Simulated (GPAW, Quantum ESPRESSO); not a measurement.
# Near-edge structure at the O K edge of AlWO4 (Cmmm), part 4 of 5

Do two independent programs agree on the O K edge of AlWO4 (Cmmm)? The same cell and functional are run with XSpectra and with GPAW.

Quantum ESPRESSO 7.5 and GPAW 26.7.0; core-hole supercells, plane-wave PAW LDA.

So far. Step 8 (Spectrum with XCH, O atom 3 (Quantum ESPRESSO)): The total-energy difference is 534.59 eV. One term is added: -8.83 eV, since the hole is spin-paired here and a spin-polarised one costs that much less in the free atom (computed apart). The photon energy is then 525.76 eV. The functional leaves an error in such absolute values: in the free atom LDA prices this hole 4.1 eV below PBE (computed apart), and PBE is itself good to a few eV.

**11. Spectrum without a core hole, O atom 3 (GPAW)**

Level of this step: X-ray absorption from dipole matrix elements to empty bands, plane-wave PAW LDA (GPAW).

This cheap baseline ignores the attraction of the hole: it shows the absorber's empty states as they are in the ground state. The data set with a hole of occupation 0 only carries the core orbital.

xas.py reads:

```python
import numpy as np
from ase import Atoms
from ase.parallel import parprint, paropen
from gpaw import GPAW, PW, FermiDirac, Mixer, MixerDif, setup_paths
from gpaw.test import gen
setup_paths.insert(0, '.')
gen('O', name='nch1s', xcname='LDA', corehole=(1, 0, 0), write_xml=True)
from gpaw.mpi import world
world.barrier()

atoms = Atoms('WAlO4',
    cell=[[3.17173431, -3.32172528, 0],
     [3.17173431, 3.32172528, 0],
     [0, 0, 2.82216346]],
    scaled_positions=[[0, 0, 0.5],
     [0.5, 0.5, 0],
     [0.21529261, 0.78470739, 0],
     [0.78470739, 0.21529261, 0],
     [0.69829635, 0.69829635, 0.5],
     [0.30170365, 0.30170365, 0.5]],
    pbc=True)
atoms.calc = calc = GPAW(legacy_gpaw=True, mode=PW(500, force_complex_dtype=True), xc='LDA', setups={2: 'nch1s'},
    kpts={'size': (8, 8, 12), 'gamma': True}, occupations=FermiDirac(0.1),
    charge=0, mixer=Mixer(0.1, 5, 50), maxiter=150,
    convergence={'density': 0.0001, 'eigenstates': 1e-6}, txt='scf.txt')
energy = atoms.get_potential_energy() + calc.get_reference_energy()
ef = calc.get_fermi_level()
out = dict(energy=energy, fermi=ef, forces=atoms.get_forces().tolist())
parprint(f'all-electron energy {energy:.4f} eV, Fermi level {ef:.4f} eV')
ev = np.array([[calc.get_eigenvalues(k, s) for k in range(len(calc.get_ibz_k_points()))] for s in range(calc.get_number_of_spins())])
out['homo'], out['lumo'], out['counts'] = ev[ev < ef].max(), ev[ev > ef].min(), sorted(set((ev < ef).sum((0, 2)).tolist()))
out['filled'] = (ev[:, 0] < ef).sum(1).tolist()

from ase.units import Ha
from gpaw.xas import dipole_matrix_elements
nb = int(calc.get_number_of_electrons() / 2) + 44
top = nb
nscf = calc.fixed_density(kpts={'size': (7, 7, 11), 'gamma': True},
    convergence={'eigenstates': 1.0}, txt='nscf.txt')
nscf.diagonalize_full_hamiltonian(nbands=nb)
cell = atoms.cell.array
ops = [cell.T @ U.T @ np.linalg.inv(cell.T) for U in nscf.wfs.kd.symmetry.op_scc]
E = np.arange(-25, 34, 0.1)
fwhm = np.interp(E, [4, 25], [0.9, 3.5])
Y, X, zero, highest = 0, 0, 1e9, 1e9
for spin in range(nscf.get_number_of_spins()):
    wfs = nscf.wfs
    mine = wfs.bd.get_slice()  # this rank's bands
    A = dipole_matrix_elements(wfs.setups[2])
    eps = np.zeros((wfs.kd.nibzkpts, nb))
    d = np.zeros((3, A.shape[1], wfs.kd.nibzkpts, nb), complex)
    for kpt in wfs.kpt_u:
        if kpt.s == spin and 2 in kpt.P_ani:
            eps[kpt.k, mine] = kpt.eps_n * Ha
            d[:, :, kpt.k, mine] = (kpt.weight * wfs.nspins / 2) ** 0.5 * np.inner(A, kpt.P_ani[2])
    world.sum(eps)
    world.sum(d)
    T = np.einsum('amkn,bmkn->abkn', d, d.conj()).real
    T = sum(np.einsum('ai,ijkn,bj->abkn', R, T, R) for R in ops) / len(ops)
    empty = eps > ef
    zero, highest = min(zero, eps[empty].min()), min(highest, eps[:, top - 1].min())
    lines = [(eps, T, empty)] if spin == 0 else lines + [(eps, T, empty)]
for eps, T, empty in lines:
    f = np.einsum('aakn->akn', T).reshape(3, -1)
    x = eps.ravel() - zero
    w = np.interp(x, E, fwhm) / 2.35482
    g = np.exp(-0.5 * ((E[:, None] - x) / w) ** 2) / (w * (2 * np.pi) ** 0.5)
    Y = Y + (f * empty.ravel()) @ g.T
    X = X + (f * ~empty.ravel()) @ g.T
out.update(E=E.round(2).tolist(), xas=Y.tolist(), xes=X.tolist(), zero=zero, valid=highest - zero, nk=len(eps), nb=nb)
for i in range(0, len(E), 10):
    parprint(f'{E[i]:7.2f}', *(f'{v:10.3e}' for v in Y[:, i]))
import json
with paropen('out.json', 'w') as f:
    json.dump(out, f)
```

Launch:

```
OMP_NUM_THREADS=1 mpirun -n 4 gpaw python xas.py
```

Numbers of over 12 decimals in the logs are rounded to 6 here.

The program printed:

```text
Input parameters:
  convergence: {density: 0.0001,
                eigenstates: 1e-06}
  kpts: {gamma: True,
         size: (8, 8, 12)}
  maxiter: 150
  mixer: {backend: pulay,
          beta: 0.1,
          method: separate,
          nmaxold: 5,
          weight: 50}
  mode: {ecut: 500.0,
         force_complex_dtype: True,
         name: pw}
  occupations: {fixmagmom: False,
                name: fermi-dirac,
[...]
*p    :     0.662075
*d    :     0.000000
--------------------------------

Diagonalizing with gridspacing h=0.050

state   all-electron     PAW
-------------------------------
2s:      -0.872866    -0.873954
2p:      -0.337925    -0.341740
*d:                    0.050276
*f:                    0.077289
-------------------------------
all-electron energy -453260.7003 eV, Fermi level 8.6264 eV
[...]
32.00  7.307e-05  9.674e-05  7.776e-05
  33.00  8.258e-05  1.115e-04  1.004e-04
[key lines of the parts left out:]
Converged after 13 iterations.
Dipole moment: (-0.000000, 0.000000, -0.000000) |e|*Ang
Free energy:    -54.559766
Fermi level: 8.62641
```

The O K spectrum, O atom 3, no core hole (energy from the lowest empty level; intensity scaled to a mean of 1 over the first 20 eV; polarised curves are means over the symmetry-equivalent atoms):

| E (eV) | isotropic | ε ∥ x | ε ∥ y | ε ∥ z |
| --- | --- | --- | --- | --- |
| -2.0 | 0.00 | 0.00 | 0.00 | 0.00 |
| -0.5 | 0.14 | 0.36 | 0.03 | 0.03 |
| 1.0 | 1.21 | 2.73 | 0.47 | 0.43 |
| 2.5 | 0.39 | 0.51 | 0.08 | 0.57 |
| 4.0 | 0.30 | 0.02 | 0.22 | 0.65 |
| 5.5 | 1.44 | 0.09 | 2.06 | 2.17 |
| 7.0 | 0.68 | 0.49 | 0.81 | 0.73 |
| 8.5 | 0.77 | 0.91 | 0.92 | 0.48 |
| 10.0 | 1.37 | 1.07 | 1.88 | 1.15 |
| 11.5 | 2.13 | 2.02 | 2.30 | 2.07 |
| 13.0 | 2.00 | 1.31 | 2.95 | 1.73 |
| 14.5 | 0.93 | 0.62 | 0.81 | 1.35 |
| 16.0 | 0.57 | 0.60 | 0.29 | 0.81 |
| 17.5 | 0.44 | 0.40 | 0.40 | 0.54 |
| 19.0 | 0.52 | 0.56 | 0.57 | 0.44 |
| 20.5 | 0.57 | 0.77 | 0.50 | 0.42 |
| 22.0 | 0.54 | 0.89 | 0.36 | 0.38 |
| 23.5 | 0.48 | 0.76 | 0.37 | 0.32 |
| 25.0 | 0.41 | 0.46 | 0.49 | 0.28 |
| 26.5 | 0.42 | 0.33 | 0.67 | 0.26 |
| 28.0 | 0.45 | 0.37 | 0.73 | 0.26 |
| 29.5 | 0.51 | 0.52 | 0.68 | 0.34 |
| 31.0 | 0.71 | 0.68 | 0.84 | 0.59 |

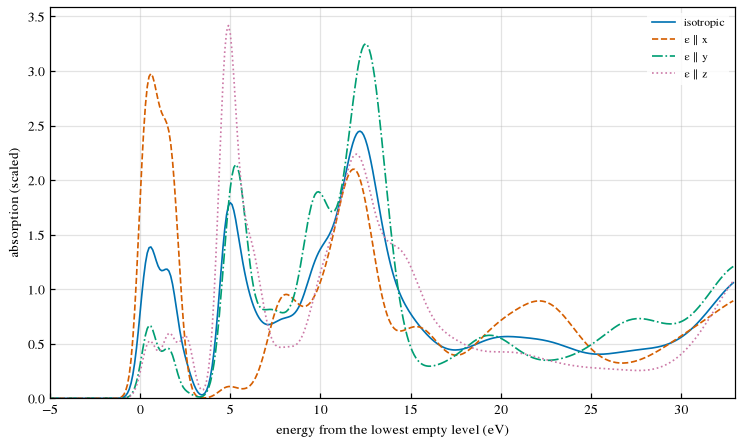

The O K edge, O atom 3, no core hole: main maxima at 0.6, 5.0 and 12.2 eV.

Main maxima below 24 eV (height): 0.6 eV (1.39), 5.0 eV (1.79), 12.2 eV (2.45) and 20.4 eV (0.57). 

The same matrix elements for filled bands give the O K emission of O atom 3 (ground-state approximation; energy from the lowest empty level, largest value 1):

| E (eV) | emission |
| --- | --- |
| -24.0 | 0.00 |
| -22.5 | 0.00 |
| -21.0 | 0.00 |
| -19.5 | 0.00 |
| -18.0 | 0.00 |
| -16.5 | 0.00 |
| -15.0 | 0.00 |
| -13.5 | 0.00 |
| -12.0 | 0.00 |
| -10.5 | 0.00 |
| -9.0 | 0.23 |
| -7.5 | 0.60 |
| -6.0 | 0.70 |
| -4.5 | 0.79 |
| -3.0 | 0.69 |
| -1.5 | 0.08 |
| 0.0 | 0.04 |
| 1.5 | 0.00 |
| 3.0 | 0.00 |

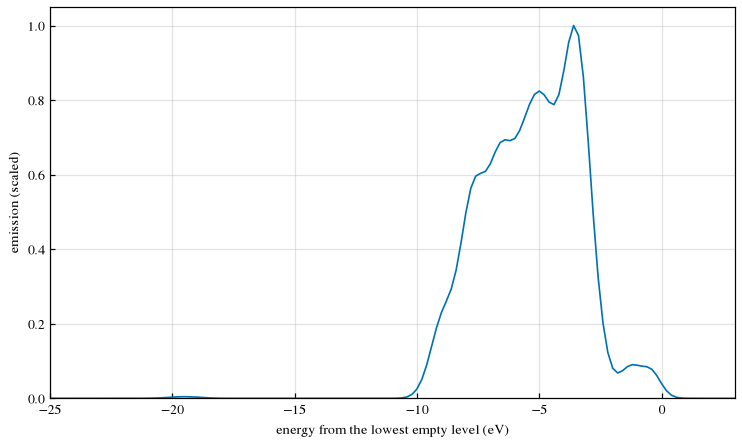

X-ray emission from the filled bands.

Emission maxima: -3.6 eV (1.00).

**12. Supercell without a hole, the energy reference (GPAW)**

Total energies of two programs can't be mixed, so the cell and mesh of GPAW's hole run get a reference energy of their own.

scf.py reads:

```python
import numpy as np
from ase import Atoms
from ase.parallel import parprint, paropen
from gpaw import GPAW, PW, FermiDirac, Mixer, MixerDif, setup_paths
from gpaw.test import gen
setup_paths.insert(0, '.')
gen('O', name='nch1s', xcname='LDA', corehole=(1, 0, 0), write_xml=True)
from gpaw.mpi import world
world.barrier()

atoms = Atoms('W2Al2O8',
    cell=[[3.17173431, -3.32172528, 2.82216346],
     [3.17173431, 3.32172528, 2.82216346],
     [-3.17173431, 3.32172528, 2.82216346]],
    scaled_positions=[[0.25, 0, 0.25],
     [0.75, 0, 0.75],
     [0, 0.5, 0.5],
     [0.5, 0.5, 0],
     [0.71529261, 0.78470739, 0.5],
     [0.21529261, 0.78470739, 0],
     [0.28470739, 0.21529261, 0.5],
     [0.78470739, 0.21529261, 0],
     [0.25, 0.69829635, 0.55170365],
     [0.75, 0.69829635, 0.05170365],
     [0.25, 0.30170365, 0.94829635],
     [0.75, 0.30170365, 0.44829635]],
    pbc=True)
atoms.calc = calc = GPAW(legacy_gpaw=True, mode=PW(500, force_complex_dtype=True), xc='LDA', setups={4: 'nch1s'},
    kpts={'size': (6, 6, 6), 'gamma': True}, occupations=FermiDirac(0.1),
    charge=0, mixer=Mixer(0.1, 5, 50), maxiter=150,
    convergence={'density': 0.0001, 'eigenstates': 1e-6}, txt='scf.txt')
energy = atoms.get_potential_energy() + calc.get_reference_energy()
ef = calc.get_fermi_level()
out = dict(energy=energy, fermi=ef, forces=atoms.get_forces().tolist())
parprint(f'all-electron energy {energy:.4f} eV, Fermi level {ef:.4f} eV')
ev = np.array([[calc.get_eigenvalues(k, s) for k in range(len(calc.get_ibz_k_points()))] for s in range(calc.get_number_of_spins())])
out['homo'], out['lumo'], out['counts'] = ev[ev < ef].max(), ev[ev > ef].min(), sorted(set((ev < ef).sum((0, 2)).tolist()))
out['filled'] = (ev[:, 0] < ef).sum(1).tolist()
import json
with paropen('out.json', 'w') as f:
    json.dump(out, f)
```

Launch:

```
OMP_NUM_THREADS=1 mpirun -n 4 gpaw python scf.py
```

The program printed:

```text
Input parameters:
  convergence: {density: 0.0001,
                eigenstates: 1e-06}
  kpts: {gamma: True,
         size: (6, 6, 6)}
  maxiter: 150
  mixer: {backend: pulay,
          beta: 0.1,
          method: separate,
          nmaxold: 5,
          weight: 50}
  mode: {ecut: 500.0,
         force_complex_dtype: True,
         name: pw}
  occupations: {fixmagmom: False,
                name: fermi-dirac,
[...]
2s(2) :    -0.872866     1.079797
*s    :     0.127134
2p(4) :    -0.337925     0.876472
*p    :     0.662075
*d    :     0.000000
--------------------------------

Diagonalizing with gridspacing h=0.050

state   all-electron     PAW
-------------------------------
2s:      -0.872866    -0.873954
2p:      -0.337925    -0.341740
*d:                    0.050276
*f:                    0.077289
-------------------------------
all-electron energy -906521.4011 eV, Fermi level 8.6258 eV
[key lines of the parts left out:]
Converged after 16 iterations.
Dipole moment: (-0.000000, 0.000000, 0.000000) |e|*Ang
Free energy:   -109.120003
Fermi level: 8.62576
```

Reference energy: -906521.401 eV with the cores included.

(Part 4 of 5 ends here.)

[Banner, clock and machine lines of the logs are left out without a mark of their own.]

[Logs are printed without paths, hosts, clocks, repeated set-up lines and the standing remarks that a program may print on its own settings, such as how far it seeks lower states.]

[Hosts, paths, dates, database ids (printed as entryN), source tags and the programs' standing remarks are cut or masked in the printed files.]

[Lists of maxima count a maximum above −3 eV only where it reaches 4 % of the highest in the window and stands out from its surroundings by 2 % of it (1.5 % where it reaches 55 %); shoulders and weaker maxima are passed over, and of the rest the first, up to two pre-edge ones and the few strongest are named.]
